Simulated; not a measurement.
# Relaxation around Sb on the O site in BaZrO₃

Sb on the O site in BaZrO₃, a crystal with space group I4/mcm: charge state −1, in a supercell of 80 atoms. The atoms were relaxed with PBEsol.

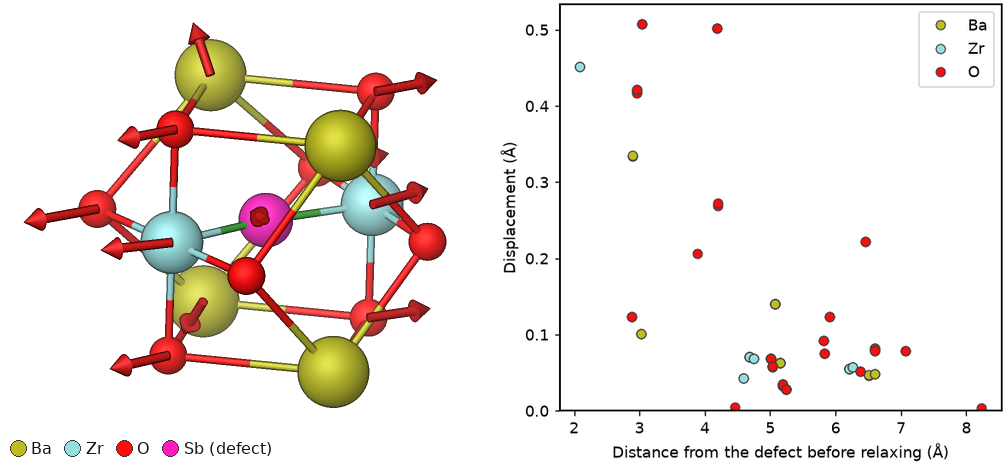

Left: the surroundings of the defect before relaxing, with arrows 3 times as long as the displacements. Right: how far each other atom moves.

The nearest neighbours of the Sb atom are two Zr. Their distance from it grows from 2.09 to 2.55 Å on average. Sb itself leaves the site's centre by 0.28 Å. The largest displacement of another atom is 0.51 Å; beyond 5.9 Å, half the shortest distance between a defect and its periodic image, no atom moves by more than 0.23 Å.

The run (relaxation of atoms, PBEsol, Ba16Zr16SbO47, 80 atoms, charge -1, k-mesh 1×1×1, cutoff 420 eV) took 96 s on 4 threads of Arm Neoverse V2, shared host.
